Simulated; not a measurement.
## SiNH$_{9}$O$_{2}$: geometry relaxation (part 1 of 3)

The run: geometry relaxation of SiNH$_{9}$O$_{2}$. Method and program: RKS PBE0-D4/def2-TZVP.

The geometry is a transition state displaced along its imaginary mode. The reaction was set up to form Si1–N7, H6–O9 and H2–H8 and to break Si1–H2, H6–N7 and H8–O9 (atoms counted from 1 in the order of the input); sticks are drawn by distance alone. Figures and captions count atoms from 1; the log counts them from 0 in places.

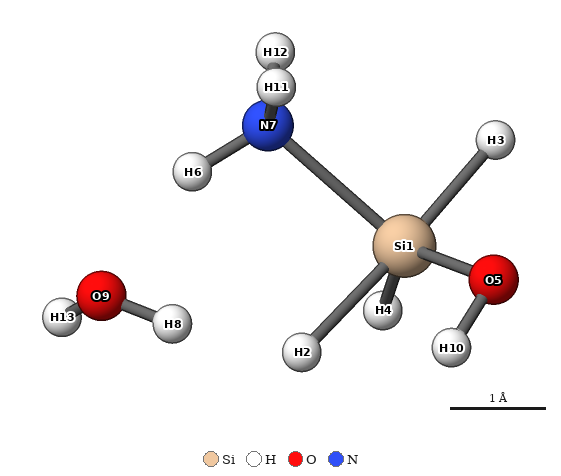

**Figure 1.** The structure as given in the input (ball-and-stick view, seen at a tilt; atoms are numbered from 1 in the order of the input).

## Input
```yaml
crystal:
  periodic: [false, false, false]
  atoms:
    - {symbol: Si, position_ang: [-0.993402, -0.070050, -0.593300]}
    - {symbol: H, position_ang: [-0.195699, -1.241110, 0.350219]}
    - {symbol: H, position_ang: [-1.589672, 1.003064, -1.543101]}
    - {symbol: H, position_ang: [-1.877871, 0.131782, 0.550754]}
    - {symbol: O, position_ang: [-0.914318, -1.238537, -1.789787]}
    - {symbol: H, position_ang: [0.918767, 0.743845, 0.546855]}
    - {symbol: N, position_ang: [0.591876, 0.992300, -0.295229]}
    - {symbol: H, position_ang: [0.779636, -0.770063, 1.234562]}
    - {symbol: O, position_ang: [1.260941, -0.318252, 1.738491]}
    - {symbol: H, position_ang: [-0.569879, -2.019314, -1.366645]}
    - {symbol: H, position_ang: [1.259096, 0.778246, -1.029631]}
    - {symbol: H, position_ang: [0.381161, 1.990029, -0.370187]}
    - {symbol: H, position_ang: [0.949165, 0.017959, 2.566897]}
basis:
  gaussian: {orbitals: def2-TZVP}
hamiltonian: {xc: pbe0, dispersion: d4}
relax: {f_tol: 0.005, max_steps: 200}
```

Launch command:
```bash
dft run in.yaml --threads 8 --pin off --events-out ev --progress --plain --max-ram 19148MiB
```

## The program's output
```
Functional definition: PBE0
  name "PBE0"
  cite "Adamo & Barone, J. Chem. Phys. 110, 6158 (1999) doi:10.1063/1.478522"
  cite "Perdew, Burke & Ernzerhof, Phys. Rev. Lett. 77, 3865 (1996) doi:10.1103/PhysRevLett.77.3865"
  parent pbe
  parameter a = 0.25
  parameter kappa = 0.804
  parameter beta = 0.06672455060314922
  exchange = (1 - a)*pbe_x(kappa = kappa, mu = beta*pi^2/3) + a*exact_x
  correlation = pbe_c(beta = beta)
1121 factors; their error is unknown
mean field evaluation 1: about -13588.9806 eV, gradient 8.5e1 eV
mean field evaluation 2: about -13575.6221 eV, gradient 1.2e2 eV
mean field evaluation 4: about -13600.4811 eV, gradient 6.1e0 eV
mean field evaluation 8: about -13600.5474 eV, gradient 7.9e-2 eV
mean field evaluation 16: about -13600.5824 eV, gradient 6.9e-5 eV
mean field -13600.58244383 eV, -499.8121860050 hartree, gradient 1.3e-5 eV, S^2 0.000000; 0 other end points of the search recorded, 0 dependent functions left out
the calculation of the forces begins
reference -13600.58247323 eV, -499.8121870852 hartree; 23, 23 occupied and 161, 161 virtual orbitals, 1121 factors
relax step   1: F+E_penalty+E_count = -13600.76353485 eV  Δ(F+E_penalty+E_count) = +0.000e0 eV  max|allowed force component| = 8.784e0 eV/Å  Δτ_max = 0.0000 Å  (28 SCF iters, accepted)
these checks for a lower state are left out or cut short: starts, cluster_reference, orbital_swaps, neighbouring_geometries, increment
1121 factors; their error is unknown
mean field -13601.92711723 eV, -499.8616018410 hartree, gradient 1.6e-5 eV, S^2 0.000000; 0 other end points of the search recorded, 0 dependent functions left out
[... from here on the field's lines of each further geometry are left out, up to the last ...]
relax step   2: F+E_penalty+E_count = -13602.10126016 eV  Δ(F+E_penalty+E_count) = -1.338e0 eV  max|allowed force component| = 1.637e0 eV/Å  Δτ_max = 0.1948 Å  (30 SCF iters, accepted)
relax step   3: F+E_penalty+E_count = -13602.22050944 eV  Δ(F+E_penalty+E_count) = -1.192e-1 eV  max|allowed force component| = 7.686e-1 eV/Å  Δτ_max = 0.1915 Å  (31 SCF iters, accepted)
relax step   4: F+E_penalty+E_count = -13602.26242821 eV  Δ(F+E_penalty+E_count) = -4.192e-2 eV  max|allowed force component| = 7.059e-1 eV/Å  Δτ_max = 0.1372 Å  (30 SCF iters, accepted)
relax step   5: F+E_penalty+E_count = -13602.34160339 eV  Δ(F+E_penalty+E_count) = -7.918e-2 eV  max|allowed force component| = 3.616e-1 eV/Å  Δτ_max = 0.2000 Å  (29 SCF iters, accepted)
relax step   6: F+E_penalty+E_count = -13602.35429908 eV  Δ(F+E_penalty+E_count) = -1.270e-2 eV  max|allowed force component| = 7.879e-1 eV/Å  Δτ_max = 0.1533 Å  (29 SCF iters, accepted)
relax step   7: F+E_penalty+E_count = -13602.43584456 eV  Δ(F+E_penalty+E_count) = -8.155e-2 eV  max|allowed force component| = 4.445e-1 eV/Å  Δτ_max = 0.1998 Å  (29 SCF iters, accepted)
relax step   8: F+E_penalty+E_count = -13602.53082421 eV  Δ(F+E_penalty+E_count) = -9.498e-2 eV  max|allowed force component| = 5.923e-1 eV/Å  Δτ_max = 0.1970 Å  (30 SCF iters, accepted)
relax step   9: F+E_penalty+E_count = -13602.64831771 eV  Δ(F+E_penalty+E_count) = -1.175e-1 eV  max|allowed force component| = 9.639e-1 eV/Å  Δτ_max = 0.1948 Å  (30 SCF iters, accepted)
relax step  10: F+E_penalty+E_count = -13602.76391200 eV  Δ(F+E_penalty+E_count) = -1.156e-1 eV  max|allowed force component| = 9.781e-1 eV/Å  Δτ_max = 0.1900 Å  (30 SCF iters, accepted)
relax step  11: F+E_penalty+E_count = -13602.84845520 eV  Δ(F+E_penalty+E_count) = -8.454e-2 eV  max|allowed force component| = 5.630e-1 eV/Å  Δτ_max = 0.2000 Å  (29 SCF iters, accepted)
relax step  12: F+E_penalty+E_count = -13602.84715160 eV  Δ(F+E_penalty+E_count) = +1.304e-3 eV  max|allowed force component| = 7.855e-1 eV/Å  Δτ_max = 0.1922 Å  (29 SCF iters, rejected (line search))
relax step  13: F+E_penalty+E_count = -13602.88165969 eV  Δ(F+E_penalty+E_count) = -3.320e-2 eV  max|allowed force component| = 2.751e-1 eV/Å  Δτ_max = 0.0961 Å  (29 SCF iters, accepted)
relax step  14: F+E_penalty+E_count = -13602.89411213 eV  Δ(F+E_penalty+E_count) = -1.245e-2 eV  max|allowed force component| = 1.781e-1 eV/Å  Δτ_max = 0.1000 Å  (29 SCF iters, accepted)
relax step  15: F+E_penalty+E_count = -13602.90174303 eV  Δ(F+E_penalty+E_count) = -7.631e-3 eV  max|allowed force component| = 1.586e-1 eV/Å  Δτ_max = 0.1500 Å  (28 SCF iters, accepted)
relax step  16: F+E_penalty+E_count = -13602.90385699 eV  Δ(F+E_penalty+E_count) = -2.114e-3 eV  max|allowed force component| = 4.648e-1 eV/Å  Δτ_max = 0.0835 Å  (30 SCF iters, accepted)
relax step  17: F+E_penalty+E_count = -13602.91026565 eV  Δ(F+E_penalty+E_count) = -6.409e-3 eV  max|allowed force component| = 1.298e-1 eV/Å  Δτ_max = 0.0420 Å  (31 SCF iters, accepted)
relax step  18: F+E_penalty+E_count = -13602.91141257 eV  Δ(F+E_penalty+E_count) = -1.147e-3 eV  max|allowed force component| = 1.668e-1 eV/Å  Δτ_max = 0.0537 Å  (30 SCF iters, accepted)
relax step  19: F+E_penalty+E_count = -13602.91424152 eV  Δ(F+E_penalty+E_count) = -2.829e-3 eV  max|allowed force component| = 9.308e-2 eV/Å  Δτ_max = 0.0489 Å  (29 SCF iters, accepted)
relax step  20: F+E_penalty+E_count = -13602.91457559 eV  Δ(F+E_penalty+E_count) = -3.341e-4 eV  max|allowed force component| = 1.720e-1 eV/Å  Δτ_max = 0.0470 Å  (30 SCF iters, accepted)
relax step  21: F+E_penalty+E_count = -13602.91114071 eV  Δ(F+E_penalty+E_count) = +3.435e-3 eV  max|allowed force component| = 2.026e-1 eV/Å  Δτ_max = 0.0776 Å  (30 SCF iters, rejected (line search))
relax step  22: F+E_penalty+E_count = -13602.91626376 eV  Δ(F+E_penalty+E_count) = -1.688e-3 eV  max|allowed force component| = 4.471e-2 eV/Å  Δτ_max = 0.0388 Å  (29 SCF iters, accepted)
relax step  23: F+E_penalty+E_count = -13602.91647637 eV  Δ(F+E_penalty+E_count) = -2.126e-4 eV  max|allowed force component| = 2.507e-2 eV/Å  Δτ_max = 0.0193 Å  (31 SCF iters, accepted)
relax step  24: F+E_penalty+E_count = -13602.91689485 eV  Δ(F+E_penalty+E_count) = -4.185e-4 eV  max|allowed force component| = 4.321e-2 eV/Å  Δτ_max = 0.0397 Å  (29 SCF iters, accepted)
relax step  25: F+E_penalty+E_count = -13602.91708514 eV  Δ(F+E_penalty+E_count) = -1.903e-4 eV  max|allowed force component| = 4.690e-2 eV/Å  Δτ_max = 0.0220 Å  (30 SCF iters, accepted)
relax step  26: F+E_penalty+E_count = -13602.91723109 eV  Δ(F+E_penalty+E_count) = -1.460e-4 eV  max|allowed force component| = 5.704e-2 eV/Å  Δτ_max = 0.0348 Å  (31 SCF iters, accepted)
relax step  27: F+E_penalty+E_count = -13602.91741827 eV  Δ(F+E_penalty+E_count) = -1.872e-4 eV  max|allowed force component| = 3.670e-2 eV/Å  Δτ_max = 0.0208 Å  (31 SCF iters, accepted)
relax step  28: F+E_penalty+E_count = -13602.91751037 eV  Δ(F+E_penalty+E_count) = -9.210e-5 eV  max|allowed force component| = 2.578e-2 eV/Å  Δτ_max = 0.0172 Å  (31 SCF iters, accepted)
relax step  29: F+E_penalty+E_count = -13602.91756893 eV  Δ(F+E_penalty+E_count) = -5.856e-5 eV  max|allowed force component| = 2.597e-2 eV/Å  Δτ_max = 0.0230 Å  (31 SCF iters, accepted)
relax step  30: F+E_penalty+E_count = -13602.91760867 eV  Δ(F+E_penalty+E_count) = -3.973e-5 eV  max|allowed force component| = 1.921e-2 eV/Å  Δτ_max = 0.0084 Å  (32 SCF iters, accepted)
relax step  31: F+E_penalty+E_count = -13602.91764769 eV  Δ(F+E_penalty+E_count) = -3.902e-5 eV  max|allowed force component| = 2.028e-2 eV/Å  Δτ_max = 0.0176 Å  (31 SCF iters, accepted)
relax step  32: F+E_penalty+E_count = -13602.91765953 eV  Δ(F+E_penalty+E_count) = -1.184e-5 eV  max|allowed force component| = 1.887e-2 eV/Å  Δτ_max = 0.0085 Å  (32 SCF iters, accepted)
relax step  33: F+E_penalty+E_count = -13602.91766714 eV  Δ(F+E_penalty+E_count) = -7.612e-6 eV  max|allowed force component| = 9.525e-3 eV/Å  Δτ_max = 0.0061 Å  (32 SCF iters, accepted)
the calculation of the forces begins
reference -13602.76407315 eV, -499.8923594037 hartree; 23, 23 occupied and 161, 161 virtual orbitals, 1121 factors
relax step  34: F+E_penalty+E_count = -13602.91766955 eV  Δ(F+E_penalty+E_count) = -2.413e-6 eV  max|allowed force component| = 2.463e-3 eV/Å  Δτ_max = 0.0036 Å  (32 SCF iters, accepted)
1121 factors; their error is unknown
mean field evaluation 256: about -13602.7640 eV, gradient 1.8e-5 eV
```

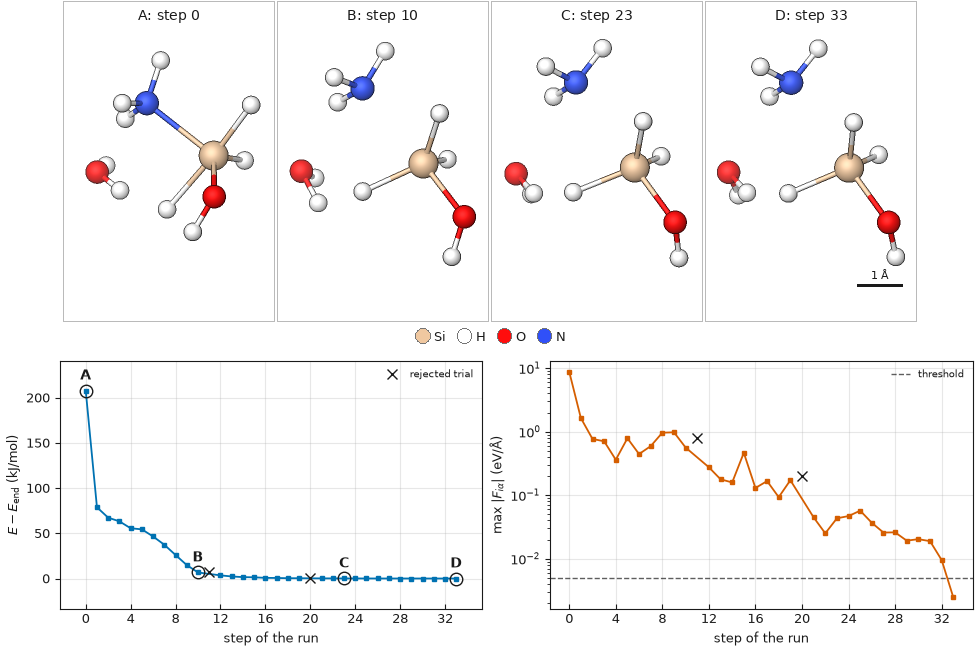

**Figure 2.** Frames of the relaxation (ball-and-stick view, seen at a tilt) above the curves, on which the letters mark them (the first geometry is step 0 here and step 1 in the log).

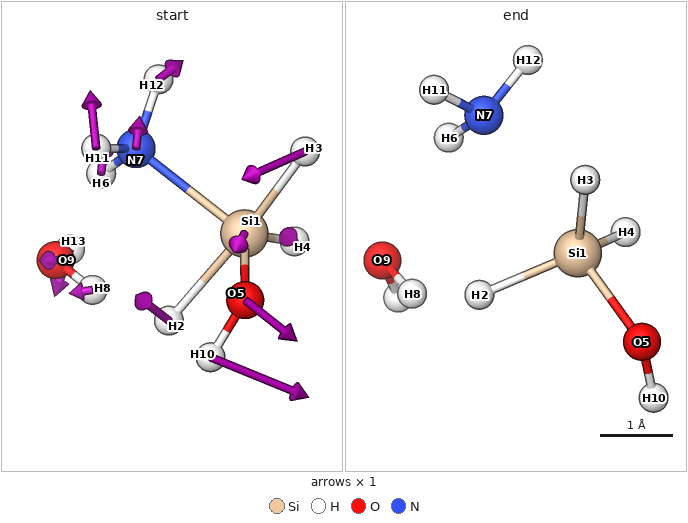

**Figure 3.** Before (left) and after (right) the relaxation, at one scale (ball-and-stick view, seen at a tilt). The pink arrows give the displacements, at true length. The atom that moves furthest after the best rigid fit is H10 (1.59 Å). By element the largest moves are H 1.59 Å, O 0.97 Å, Si 0.55 Å, N 0.51 Å. Distances before and after: Si1–N7 1.931 → 2.497 Å, Si1–H2 1.702 → 1.497 Å, H8–O9 0.831 → 0.965 Å, H6–N7 0.937 → 1.017 Å. Bonds break: Si1–N7 (1.93 → 2.50 Å). Among the angles that change: H2–Si1–H3 174.1° → 115.1°, H4–Si1–O5 133.2° → 105.7°, H2–Si1–H4 86.8° → 111.7°. The energy falls by 207.8 kJ/mol in 33 geometry steps. Largest force component: 8.8 eV/Å at the start, 0.0025 eV/Å at the end. The line search rejected the trial steps at points 11, 20 (counted from 0) and went back. (Atoms are counted from 1 in the order of the input.)

```
mean field -13602.76404133 eV, -499.8923582341 hartree, gradient 1.8e-5 eV, S^2 0.000000; 1 other end points of the search recorded, 0 dependent functions left out
the calculation of the forces begins
reference -13602.76407315 eV, -499.8923594037 hartree; 23, 23 occupied and 161, 161 virtual orbitals, 1121 factors
Total energy: -13602.91770138 eV, -499.8980051369 hartree
Atom 0 at    -0.794791    -0.441847    -0.972889 Å, force    -0.001629    -0.002406    -0.001150 eV/Å
Atom 1 at     0.439941    -1.091577    -0.429489 Å, force     0.000932    -0.000103     0.000374 eV/Å
Atom 2 at    -0.593655     0.360273    -2.195943 Å, force     0.000401     0.000928    -0.000364 eV/Å
Atom 3 at    -1.626078     0.152760     0.108045 Å, force    -0.001129     0.000271     0.000731 eV/Å
Atom 4 at    -1.701019    -1.699676    -1.601654 Å, force     0.001893     0.002463     0.000274 eV/Å
Atom 5 at     0.860882     1.305956     0.791634 Å, force     0.000103    -0.000587     0.000368 eV/Å
Atom 6 at     0.560815     1.492091    -0.162358 Å, force    -0.000060     0.000673    -0.000405 eV/Å
Atom 7 at     1.075535    -0.837335     1.368276 Å, force    -0.001073    -0.001253    -0.000502 eV/Å
Atom 8 at     1.411317    -0.281293     2.081699 Å, force     0.001521     0.001718     0.001314 eV/Å
Atom 9 at    -2.043206    -2.341811    -0.979512 Å, force    -0.001129    -0.001432     0.000655 eV/Å
Atom 10 at     1.389679     1.653230    -0.721949 Å, force     0.000438     0.000420    -0.000049 eV/Å
Atom 11 at     0.016098     2.345594    -0.169271 Å, force     0.000066    -0.000252    -0.000373 eV/Å
Atom 12 at     1.004281    -0.616466     2.883308 Å, force    -0.000333    -0.000440    -0.000873 eV/Å
Dipole moment:     0.089568     0.189828     0.537370 e Å
```

## Trajectory as extended XYZ (Å, eV, eV/Å), 34 frames, from step=1 to step=34
```
13
Properties=species:S:1:pos:R:3:forces:R:3 step=1 energy=-13600.76354
Si   -0.9934   -0.0701   -0.5933    0.4789  -0.9787  -0.6467
H    -0.1957   -1.2411    0.3502   -0.4907   0.3996  -0.7310
H    -1.5897    1.0031   -1.5431    0.3415  -0.3308   0.2728
H    -1.8779    0.1318    0.5508   -0.5134   0.3014   0.4858
O    -0.9143   -1.2385   -1.7898   -0.4945   0.7485  -0.2794
H     0.9188    0.7438    0.5469    2.1925  -0.9172   4.2755
N     0.5919    0.9923   -0.2952   -2.4066   2.1614  -5.1634
H     0.7796   -0.7701    1.2346   -7.4531  -6.6428  -5.8080
O     1.2609   -0.3183    1.7385    8.7837   6.6459   7.1488
H    -0.5699   -2.0193   -1.3666    0.2008  -0.5043   0.0903
H     1.2591    0.7782   -1.0296    0.0585  -0.1130   0.0756
H     0.3812    1.9900   -0.3702    0.0502  -0.2724   0.0648
H     0.9492    0.0180    2.5669   -0.7477  -0.4976   0.2148
13
Properties=species:S:1:pos:R:3:forces:R:3 step=2 energy=-13602.10126
Si   -1.0017   -0.0994   -0.6179    0.0970  -0.2960  -0.3602
H    -0.2400   -1.2504    0.2446    0.1886   0.3552   0.0994
H    -1.5497    0.9834   -1.5453    0.0564  -0.1094   0.0231
H    -1.9103    0.1593    0.5312   -0.1898   0.0904   0.1899
O    -0.9780   -1.2337   -1.8460   -0.1718   0.0822  -0.0583
H     0.9515    0.7804    0.5591    0.6572  -0.0485   0.7952
N     0.5640    1.0160   -0.3448   -0.6048   0.3225  -0.9164
H     0.8192   -0.8917    1.3815   -0.9937  -0.4828   0.3223
O     1.3497   -0.2592    1.8788    1.6368   0.7862  -0.2776
H    -0.6000   -2.0287   -1.4561   -0.0596  -0.1093  -0.2050
H     1.2302    0.7944   -1.0775    0.0823  -0.0573   0.0360
H     0.3429    2.0047   -0.4304   -0.0408  -0.0898   0.0484
H     1.0220    0.0248    2.7227   -0.6579  -0.4433   0.3031
13
Properties=species:S:1:pos:R:3:forces:R:3 step=3 energy=-13602.22051
Si   -0.9940   -0.1249   -0.6408    0.1070   0.0631  -0.0751
H    -0.1267   -1.1598    0.2529   -0.2596  -0.0774  -0.3329
H    -1.5466    0.9541   -1.5583    0.0297   0.0414  -0.0220
H    -1.9102    0.1526    0.5165   -0.0723  -0.0879   0.0340
O    -1.0275   -1.2296   -1.8994    0.0543  -0.2145   0.4821
H     0.9877    0.8018    0.5491    0.0762   0.0236  -0.0489
N     0.5564    1.0180   -0.3669   -0.0376   0.1979  -0.0176
H     0.7032   -0.9208    1.5309    0.4035   0.7686   0.6031
O     1.3457   -0.2529    1.9101   -0.0223  -0.2707  -0.1910
H    -0.6516   -2.0487   -1.5521   -0.0870  -0.0412  -0.2544
H     1.2221    0.8115   -1.1054    0.0561  -0.0162   0.0194
H     0.3056    1.9981   -0.4513    0.0099   0.0121   0.0158
H     1.1358    0.0005    2.8147   -0.2580  -0.3988  -0.2126
```

Timing: the PBE0-D4/def2-TZVP run behind this (13 atoms in its input) took 48 s of wall time on 8 threads of Arm Neoverse V1. The host was shared, so the time is rough. The program was a development build.
